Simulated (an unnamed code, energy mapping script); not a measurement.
# GdSe: J from the energies of magnetic orders

Wanted: the magnetic order of GdSe, its couplings and an estimate of its ordering temperature, by PBE+U (6 eV).

Calculated with the unnamed code; PBE with U = 6 eV on Gd f, ortho-atomic projectors; plane waves, U on orthogonalised atomic orbitals unless named otherwise, collinear spin, no spin–orbit coupling.

## 1. The starting structure

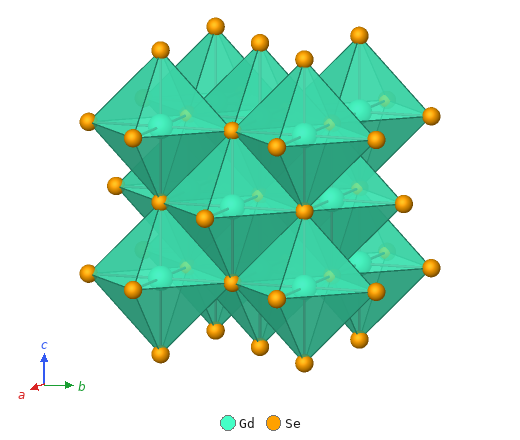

Start, viewed slightly off an axis; gadolinium teal, selenium orange. This picture shows the conventional cell, with its axes. Some periodic images of atoms are drawn too.

A Hubbard U penalises fractional filling of the shell. It raises the cost of virtual hops to the neighbours, so couplings that rest on such hops usually weaken.

## 2. A first run with parallel moments

One run in the crystal's own cell, under PBE with U = 5.7 eV on Gd f, ortho-atomic projectors, shows which elements keep a moment. Transition or f elements with 0.3 μB or more enter the spin model; moments induced on other atoms do not.

The input, input.yaml:

```yaml
crystal:
  lattice:
    - [0.0, 2.8855, 2.8855]
    - [2.8855, 0.0, 2.8855]
    - [2.8855, 2.8855, 0.0]
  atoms:
    - { symbol: Gd, position: [0.0, 0.0, 0.0], spin: 7.0 }
    - { symbol: Se, position: [0.5, 0.5, 0.5] }
magnetization:
  spin_polarized: true
kpoints:
  mp_grid: { grid: [8, 8, 8] }
hamiltonian:
  xc: pbe
  hubbard:
    sites: [{ species: Gd, l: f, u_eff: 5.7 }]
    projectors: ortho-atomic
scf:
  occupations: { method: fermi_dirac, width: 0.05 }
output:
  eigenvalues: true
```

Launch:

```
$ dft run input.yaml --threads 4 --pin off --max-ram 8192MiB --backend cpu --events-out ev --progress --plain --runs-dir out
```

Numbers of over 12 decimals in the logs are rounded to 6 here.

What it wrote:

```text
Engine: dft, aarch64-unknown-linux-gnu
Pseudopotentials: kind: paw
Pseudopotential: Gd, paw, valence charge 18, recommended cutoff 420 eV (normal), Gd.paw
Pseudopotential: Se, paw, valence charge 16, recommended cutoff 420 eV (normal), Se.paw
Functional definition: PBE
  parameter kappa = 0.804
  parameter beta = 0.066725
  exchange = pbe_x(kappa = kappa, mu = beta*pi^2/3)
  correlation = pbe_c(beta = beta)
Crystal: 2 atoms, lattice volume = 48.050 Å³
Basis set: ecut = 420 eV, 941 PW (Γ)
Bands: 25, of which v1, the nominal top of the filled ones, is band 17 counted from 1 (16 counted from 0)
Symmetry: 48 space group operations
Space group: Fm-3m (ITA 225), of the structure as read, at distance tolerance 3.6e-5 Å
Magnetic group: BNS 225.116 (UNI 1618), of the structure as read, at distance tolerance 3.6e-5 Å
k-points: 29 of 512
Non-local potential: Gd, projectors of the file, l = 0: 3, l = 1: 2, l = 2: 2, l = 3: 3
Non-local potential: Se, projectors of the file, l = 0: 2, l = 1: 2, l = 2: 3, l = 3: 1
PAW form: soft (Blöchl's): semilocal exchange-correlation on the pseudo side does not see the compensation charge
PAW one-centre angular grid: Gd, 590 points (default); XC on 64 Gauss nodes
PAW one-centre angular grid: Se, 590 points (default); XC on 64 Gauss nodes
Initial density: superposition of atomic densities (chi_scale 0.1, normalization cell, long waves kept (reshape's long-wave potential 0.00 eV rms))
Starting moments: Σ|m| = 7 μB on 1 of 2 sites
Initial wavefunctions: pseudopotential atomic-orbital guess
Functional: x = pbe(κ = 0.804, μ = 0.219515), c = pbe(β = 0.066725)
SCF iter   1: F=—  HF=-14805.629495 eV  |F-HF|=—  |Δ(HF+E_count)|=         —  Δρ=4.59e-2 (↑4.59e-2 ↓3.14e-2)  dr2=4.31e0  dr2_m=1.39e-1  M=6.901 μB ∫|m|=7.021 μB  β_m=0.30  ethr=3.10e-3  ⟨swp⟩=5.6  Hψ=5631  notcnv=0
Mixer restart at iter 1: flushing history
preconditioner: auto → Kerker (q_TF=auto, 2.575 Å⁻¹)  [metal: Δε(μ)=0.020 eV  Ē_g=13.511 eV  σ=0.050 eV  W_gap=0.10  n_scr=14 (ndim 8)  ℏωp=25.1 eV  f_vac=0.000  D(μ)=3.41/eV (n_scr^D=26)]
spin=Collinear: Kerker preconditioning applied to the charge; magnetization (m = ρ↑ − ρ↓) channel mixes plain (no charge-response kernel on spin).
SCF iter   2: F=—  HF=-14804.804139 eV  |F-HF|=—  |Δ(HF+E_count)|=   8.25e-1  Δρ=2.97e-2 (↑2.97e-2 ↓2.49e-2)  dr2=1.74e0  dr2_m=9.63e-2  M=6.941 μB ∫|m|=7.048 μB  β_m=0.51  ethr=3.10e-3  ⟨swp⟩=3.3  Hψ=2901  notcnv=0  defer=11
SCF iter   3: F=—  HF=-14804.394317 eV  |F-HF|=—  |Δ(HF+E_count)|=   4.10e-1  Δρ=1.45e-2 (↑1.12e-2 ↓1.45e-2)  dr2=1.51e-1  dr2_m=4.11e-2  M=7.053 μB ∫|m|=7.135 μB  β_m=0.60  ethr=3.10e-3  ⟨swp⟩=3.3  Hψ=2638  notcnv=0  defer=11
[...]
SCF iter   7: F=—  HF=-14804.647889 eV  |F-HF|=—  |Δ(HF+E_count)|=   1.01e-3  Δρ=4.04e-4 (↑1.80e-4 ↓4.04e-4)  dr2=8.16e-5  dr2_m=2.83e-5  M=7.260 μB ∫|m|=7.338 μB  β_m=0.91  ethr=8.68e-7  ⟨swp⟩=2.0  Hψ=2600  notcnv=0  defer=173
SCF iter   8: F=—  HF=-14804.647966 eV  |F-HF|=—  |Δ(HF+E_count)|=   7.65e-5  Δρ=6.74e-5 (↑4.12e-5 ↓6.74e-5)  dr2=2.68e-6  dr2_m=2.84e-7  M=7.262 μB ∫|m|=7.342 μB  β_m=0.95  ethr=2.40e-7  ⟨swp⟩=2.0  Hψ=2380  notcnv=0  defer=173
SCF iter   9: F=—  HF=-14804.647966 eV  |F-HF|=—  |Δ(HF+E_count)|=   3.43e-7  Δρ=1.51e-5 (↑1.17e-5 ↓1.51e-5)  dr2=2.36e-7  dr2_m=3.44e-8  M=7.262 μB ∫|m|=7.342 μB  β_m=0.98  ethr=7.89e-9  ⟨swp⟩=2.1  Hψ=2367  notcnv=0  defer=173
SCF iter  10: F=—  HF=-14804.647966 eV  |F-HF|=—  |Δ(HF+E_count)|=   2.59e-7  Δρ=3.98e-6 (↑3.98e-6 ↓3.79e-6)  dr2=1.54e-8  dr2_m=3.81e-9  M=7.263 μB ∫|m|=7.342 μB  β_m=0.99  ethr=6.95e-10  ⟨swp⟩=2.0  Hψ=2424  notcnv=0  defer=173
SCF iter  11: F=-14804.647966 eV  HF=-14804.647966 eV  |F-HF|=1.74e-9  |Δ(HF+E_count)|=   6.67e-9  Δρ=9.74e-7 (↑9.74e-7 ↓7.52e-7)  dr2=1.72e-9  dr2_m=1.43e-11  M=7.263 μB ∫|m|=7.342 μB  ethr=4.52e-11  ⟨swp⟩=5.4  Hψ=6098  notcnv=0
SCF 1 converged in 11 iterations: F = -14804.647966 eV  dr2 = 1.72e-9
[...]
SCF converged after 11 iterations
Magnetization: 7.2625 μB (20.6313 up, 13.3687 down)
Absolute magnetization: 7.3387 μB (∫|ρ↑−ρ↓|, with the PAW one-centre terms)
Spin contamination: 0.0100 ħ² per cell (⟨S²⟩ above its minimum at these occupations)
Per-site moments (μB) at R_I (Å): [(7.087585, 1.19026875), (-0.035489, 1.19026875)]
Free energy (F): -14804.647966 eV
Harris-Foulkes:  -14804.647966 eV  (|F-HF|=1.74e-9)
Internal energy: -14804.640670 eV  (E = F + TS)
E sigma→0 (E₀):  -14804.644318 eV
Entropy (-TS):   -0.007296 eV (-3.648 meV/atom)
Fermi energy:    14.525445 eV
--- Per-component energies (eV) ---
  E_band       = -341.593877
  E_kinetic    = 528.075043
  E_local      = -4141.059133  (includes V_loc(G=0)·N_el)
  E_nonlocal   = -312.030847
  E_hartree    = 1920.170185
  E_xc         = -341.200476
  E_vxc        = -356.112524  (∫ρ·V_xc dr)
  E_hubbard    = 0.128393  (on-site DFT+U / exact-exchange correction)
  E_vhub       = -19.783116  (the Hubbard potential's part of the band-sum identity)
  E_paw        = -8358.022897  (= ΣΔE_a)
  E_vpaw       = 118.975531  (= ΣTr[D̂ρ^β])
  E_aug_tail   = -0.000609  (compensation charges beyond the density's cutoff)
  E_ewald      = -4100.700330
  E_smearing   = -0.007296  (= −TS)
  E_closure    = 0.000000  (closes the sum)
  Σ components = -14804.647966   (vs F -14804.647966, Δ=0.00e0)
--- Band table (eV; the first three rows and the last of 58) ---
  k-point 0 ↑: bands = [... 13 lower, 5.5536, 5.6145, 5.6145, 5.6145, 11.7934, 11.7934, 11.7934, 14.0147, ... 8 higher]
  k-point 1 ↑: bands = [... 13 lower, 5.5591, 5.6067, 5.6067, 5.6149, 10.7812, 11.2331, 11.2331, 14.2272, ... 8 higher]
  k-point 2 ↑: bands = [... 13 lower, 5.5733, 5.5890, 5.5890, 5.6157, 9.2775, 10.3745, 10.3745, 14.5922, ... 8 higher]
  k-point 28 ↓: bands = [... 13 lower, 15.4888, 15.4888, 16.5054, 16.5097, 16.5097, 16.5878, 16.6149, 16.8981, ... 8 higher]
Occupation matrices written to <dir>
```

Elapsed: 1.9 s, on 4 threads of Arm Neoverse V2, shared host; peak memory 0.42 GiB.

Spin moment in the sphere by atom:

| atom | spin moment in the sphere (μB) |
| --- | --- |
| Gd1 | 7.09 |
| Se2 | -0.04 |

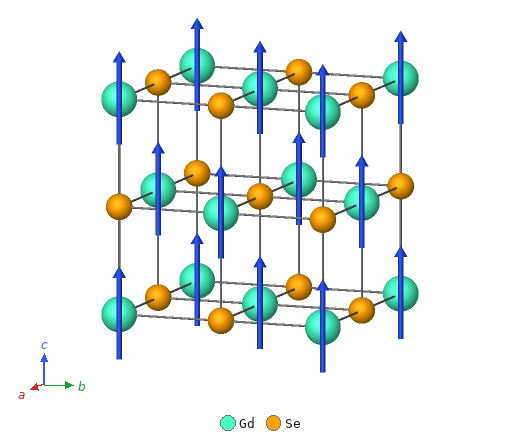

Spin moment in the sphere as arrows, the longest 7.09 μB. Up and down stand for the sign. Arrows give size and sign along the axis of quantisation, drawn up and down the page. Some periodic images of atoms are drawn too.

The run ends ferromagnetic; Gd carries the moments.

## 3. Seed run in the crystal's own cell

A corrected shell can settle in several orbital fillings. One parallel run, with an occupation width a fifth wider than the orders use, therefore is to supply the occupation matrices. All orders start from them.

input.yaml, the sections that differ from step 2:

```yaml
hamiltonian:
  xc: pbe
  hubbard:
    sites: [{ species: Gd, l: f, u_eff: 6.0 }]
    projectors: ortho-atomic
scf:
  occupations: { method: fermi_dirac, width: 0.06 }
# crystal, magnetization, kpoints, output: as in step 2
```

What it wrote:

```text
[...]
Crystal: 2 atoms, lattice volume = 48.050 Å³
Basis set: ecut = 420 eV, 941 PW (Γ)
Bands: 25, of which v1, the nominal top of the filled ones, is band 17 counted from 1 (16 counted from 0)
Symmetry: 48 space group operations
[...]
k-points: 29 of 512
[...]
Starting moments: Σ|m| = 7 μB on 1 of 2 sites
[...]
SCF iter   1: F=—  HF=-14805.585589 eV  |F-HF|=—  |Δ(HF+E_count)|=         —  Δρ=4.60e-2 (↑4.60e-2 ↓3.14e-2)  dr2=4.25e0  dr2_m=1.47e-1  M=6.920 μB ∫|m|=7.038 μB  β_m=0.30  ethr=3.10e-3  ⟨swp⟩=5.8  Hψ=12864  notcnv=0  defer=2
[...]
SCF iter  10: F=-14804.643009 eV  HF=-14804.643009 eV  |F-HF|=4.22e-9  |Δ(HF+E_count)|=   9.46e-8  Δρ=2.04e-6 (↑1.60e-6 ↓2.04e-6)  dr2=6.10e-9  dr2_m=2.47e-10  M=7.266 μB ∫|m|=7.347 μB  ethr=2.94e-10  ⟨swp⟩=7.6  Hψ=6852  notcnv=0
SCF 1 converged in 10 iterations: F = -14804.643009 eV  dr2 = 6.10e-9
[...]
SCF converged after 10 iterations
Magnetization: 7.2664 μB (20.6332 up, 13.3668 down)
Absolute magnetization: 7.3433 μB (∫|ρ↑−ρ↓|, with the PAW one-centre terms)
[...]
Per-site moments (μB) at R_I (Å): [(7.090186, 1.19026875), (-0.035787, 1.19026875)]
Free energy (F): -14804.643009 eV
[...]
Internal energy: -14804.632384 eV  (E = F + TS)
E sigma→0 (E₀):  -14804.637697 eV
Entropy (-TS):   -0.010625 eV (-5.313 meV/atom)
Fermi energy:    14.527375 eV
[...]
--- Band table (eV; the first three rows and the last of 58) ---
  k-point 0 ↑: bands = [... 13 lower, 5.3904, 5.4512, 5.4512, 5.4512, 11.7924, 11.7924, 11.7924, 14.0126, ... 8 higher]
  k-point 1 ↑: bands = [... 13 lower, 5.3958, 5.4434, 5.4434, 5.4515, 10.7795, 11.2320, 11.2320, 14.2252, ... 8 higher]
  k-point 2 ↑: bands = [... 13 lower, 5.4101, 5.4257, 5.4257, 5.4524, 9.2748, 10.3737, 10.3737, 14.5901, ... 8 higher]
  k-point 28 ↓: bands = [... 13 lower, 15.5214, 15.5214, 16.6405, 16.6479, 16.6479, 16.7197, 16.7543, 17.0036, ... 8 higher]
Occupation matrices written to <dir>
```

The job ended after 2.2 s (4 threads; peak memory 0.41 GiB; 6.3 s of CPU time).

This step gave:

- final state: ferromagnetic
- electrons in the corrected shells: 7.029 e
- largest moment: 7.09 μB

## 4. Run 1 (parallel; cell A, 4 atoms)

The parallel order is the zero of energy for this cell and mesh.

The input, input.yaml:

```yaml
crystal:
  lattice:
    - [0.0, -2.8855, -2.8855]
    - [-2.8855, 0.0, -2.8855]
    - [2.8855, 2.8855, -5.771]
  atoms:
    - { symbol: Gd, position: [0.5, 0.5, 0.5], spin: 7.0 }
    - { symbol: Gd, position: [0.0, 0.0, 0.0], spin: 7.0 }
    - { symbol: Se, position: [0.75, 0.75, 0.75] }
    - { symbol: Se, position: [0.25, 0.25, 0.25] }
magnetization:
  spin_polarized: true
kpoints:
  mp_grid: { grid: [8, 8, 8] }
hamiltonian:
  xc: pbe
  hubbard:
    sites:
      - { species: Gd, l: f, u_eff: 6.0 }
      - { site: 0, l: f, u_eff: 6.0, starting_ns: [{ spin: up, occupation_matrix: gd1_major }, { spin: down, occupation_matrix: gd1_minor }] }
      - { site: 1, l: f, u_eff: 6.0, starting_ns: [{ spin: up, occupation_matrix: gd1_major }, { spin: down, occupation_matrix: gd1_minor }] }
    projectors: ortho-atomic
    occupation_matrices:
      gd1_major:
        matrix:
          - [0.999, 0.0, 0.0, 0.0, 0.0, 0.0, 0.0]
          - [0.0, 0.999, 0.0, 0.0, 0.0, 0.0, 0.0]
          - [0.0, 0.0, 0.999, 0.0, 0.0, 0.0, 0.0]
          - [0.0, 0.0, 0.0, 0.999, 0.0, 0.0, 0.0]
          - [0.0, 0.0, 0.0, 0.0, 0.999, 0.0, 0.0]
          - [0.0, 0.0, 0.0, 0.0, 0.0, 0.999, 0.0]
          - [0.0, 0.0, 0.0, 0.0, 0.0, 0.0, 0.999]
      gd1_minor:
        matrix:
          - [0.008, 0.0, 0.0, 0.0, 0.0, 0.0, 0.0]
          - [0.0, 0.005, 0.0, 0.0, 0.0, -0.002, 0.0]
          - [0.0, 0.0, 0.005, 0.0, 0.0, 0.0, 0.002]
          - [0.0, 0.0, 0.0, 0.003, 0.0, 0.0, 0.0]
          - [0.0, 0.0, 0.0, 0.0, 0.002, 0.0, 0.0]
          - [0.0, -0.002, 0.0, 0.0, 0.0, 0.006, 0.0]
          - [0.0, 0.0, 0.002, 0.0, 0.0, 0.0, 0.006]
scf:
  occupations: { method: fermi_dirac, width: 0.05 }
output:
  eigenvalues: true
  write_density: true
  write_potential: true
  elf: true
  volumetric_format: npy
```

What it wrote:

```text
Warning: crystal.symmetry: narrowed to the stabiliser of the occupation matrices — unitary ops 24 → 8; lowered by the specified shells (site 0, l: f), (site 1, l: f); largest admitted image defect 3.1e-15, smallest excluded 4.4e-4 — at a rounding scale rather than a splitting's, so precision (not physics) most likely lowered the group: (i) a fixed point transcribed at too few decimals — re-emit the block at full precision (to 7 decimals or more, rounded to nearest) from a symmetrised source (a converged report's `n_mat` / `n_mat_spinor`) (of a frozen-density pass: in the run whose state it reads); [rest of the remark cut]
[...]
Crystal: 4 atoms, lattice volume = 96.100 Å³
Basis set: ecut = 420 eV, 1901 PW (Γ)
Bands: 50, of which v1, the nominal top of the filled ones, is band 34 counted from 1 (33 counted from 0)
Symmetry: 8 space group operations
k-points: 150 of 512
[...]
Starting moments: Σ|m| = 14 μB on 2 of 4 sites
[...]
SCF iter   1: F=—  HF=-29611.269611 eV  |F-HF|=—  |Δ(HF+E_count)|=         —  Δρ=4.78e-2 (↑4.78e-2 ↓4.00e-2)  dr2=6.55e0  dr2_m=8.11e-1  M=14.213 μB ∫|m|=14.378 μB  β_m=1.00  ethr=3.10e-3  ⟨swp⟩=6.0  Hψ=49648  notcnv=0  defer=45
[...]
SCF iter   5: F=—  HF=-29609.276847 eV  |F-HF|=—  |Δ(HF+E_count)|=   1.80e-2  Δρ=1.04e-3 (↑1.04e-3 ↓9.47e-4)  dr2=4.19e-3  dr2_m=8.38e-5  M=14.470 μB ∫|m|=14.643 μB  β_m=0.30  ethr=3.63e-5  ⟨swp⟩=3.0  Hψ=38513  notcnv=0  defer=948
[...]
spin-set hold released at iteration 5 (site moments contracting): the magnetisation degrees of freedom join the quasi-Newton model from the next iteration; the mixer history was flushed
SCF iter   6: F=—  HF=-29609.277884 eV  |F-HF|=—  |Δ(HF+E_count)|=   1.04e-3  Δρ=9.05e-4 (↑9.05e-4 ↓7.75e-4)  dr2=3.74e-3  dr2_m=5.12e-5  M=14.471 μB ∫|m|=14.643 μB  β_m=0.61  ethr=6.16e-6  ⟨swp⟩=2.0  Hψ=26675  notcnv=0  defer=948
[...]
SCF iter  12: F=-29609.284375 eV  HF=-29609.284375 eV  |F-HF|=7.39e-9  |Δ(HF+E_count)|=   1.11e-7  Δρ=3.41e-6 (↑3.26e-6 ↓3.41e-6)  dr2=6.19e-8  dr2_m=6.63e-10  M=14.475 μB ∫|m|=14.647 μB  ethr=1.47e-10  ⟨swp⟩=8.6  Hψ=58386  notcnv=0
SCF 1 converged in 12 iterations: F = -29609.284375 eV  dr2 = 6.19e-8
[...]
SCF converged after 12 iterations
Magnetization: 14.4750 μB (41.2375 up, 26.7625 down)
Absolute magnetization: 14.6395 μB (∫|ρ↑−ρ↓|, with the PAW one-centre terms)
[...]
Per-site moments (μB) at R_I (Å): [(7.080819, 1.190269), (7.080819, 1.19026875), (-0.038952, 1.190269), (-0.038952, 1.19026875)]
Free energy (F): -29609.284375 eV
[...]
Internal energy: -29609.269415 eV  (E = F + TS)
E sigma→0 (E₀):  -29609.276895 eV
Entropy (-TS):   -0.014960 eV (-3.740 meV/atom)
Fermi energy:    14.549789 eV
[...]
--- Specified on-site occupations, and those of the state reported ---
  electrons in the specified blocks: 14.0560 specified, 14.0603 found
  site 1 (l=f) ↓: largest change of an orbital's occupation 0.0006; electrons 0.0350 specified, 0.0370 found; spectral distance 0.0009
[...]
site 1 (l=f) ↑: largest change of an orbital's occupation 0.0001; electrons 6.9930 specified, 6.9931 found; spectral distance 0.0003
[...]
--- Band table (eV; the first three rows and the last of 300) ---
  k-point 0 ↑: bands = [... 30 lower, 5.4522, 5.4527, 5.4552, 5.4876, 7.6659, 9.5542, 9.5542, 11.7940, ... 12 higher]
  k-point 1 ↑: bands = [... 30 lower, 5.4501, 5.4528, 5.4551, 5.4717, 7.7855, 9.6085, 9.6085, 11.4741, ... 12 higher]
  k-point 2 ↑: bands = [... 30 lower, 5.4444, 5.4444, 5.4531, 5.4548, 8.1234, 9.7690, 9.7690, 10.7839, ... 12 higher]
  k-point 149 ↓: bands = [... 30 lower, 16.6001, 16.6001, 16.6263, 16.6263, 16.6267, 16.6267, 16.7472, 16.7472, ... 12 higher]
Occupation matrices written to <dir>
```

Elapsed: 28 s, on 4 threads; peak memory 1.3 GiB.

Spin moment in the sphere by atom:

| atom | spin moment in the sphere (μB) |
| --- | --- |
| Gd1 | 7.08 |
| Gd2 | 7.08 |
| Se3 | -0.04 |
| Se4 | -0.04 |

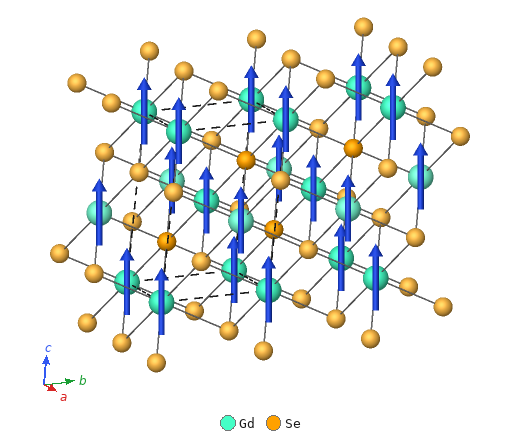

Spin moment in the sphere as arrows, the longest 7.08 μB. Up and down stand for the sign. Arrows give size and sign along the axis of quantisation, drawn up and down the page. 1×2×1 cells are drawn. Some periodic images of atoms are drawn too.

The run ends ferromagnetic.

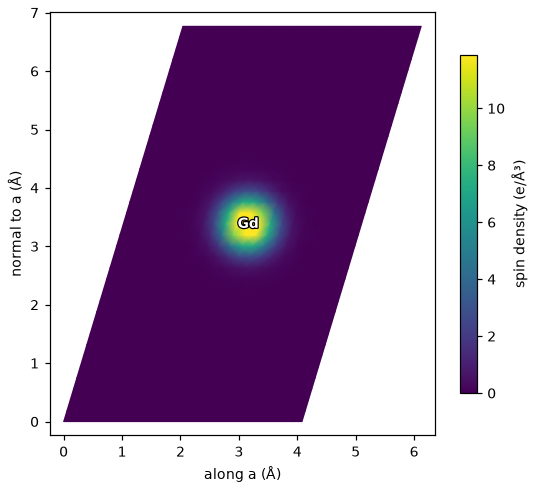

Spin density in the ac plane at fractional y = 0.000, with atoms of Gd within 0.2 Å of it. The map starts off the cell's origin, so that atoms lie inside it.

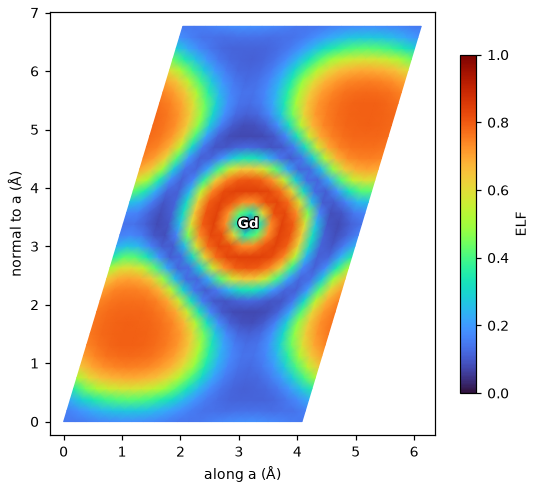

ELF in the ac plane at fractional y = 0.000, with atoms of Gd within 0.2 Å of it. It is the smooth field of the valence electrons, not physical close to the nuclei. The map starts off the cell's origin, so that atoms lie inside it.

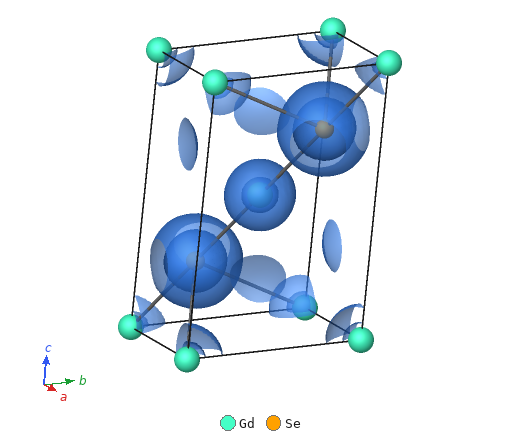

Surface of ELF = 0.76. Bonds to atoms that aren't drawn are left out.

(Continued in part 2 of 2.)

[Logs and program files are shortened in this print: banners, set-up blocks, solver, clock and traceback lines can be left out without a mark of their own.]

[Logs are printed without paths, hosts, clocks, repeated set-up lines and the standing remarks that a program may print on its own settings, such as how far it seeks lower states.]

[Hosts, paths, dates, database ids (printed as entryN), source tags and the programs' standing remarks are cut or masked in the printed files.]

[Where a cell is said to come from a database of computed structures, the database is the Materials Project.]
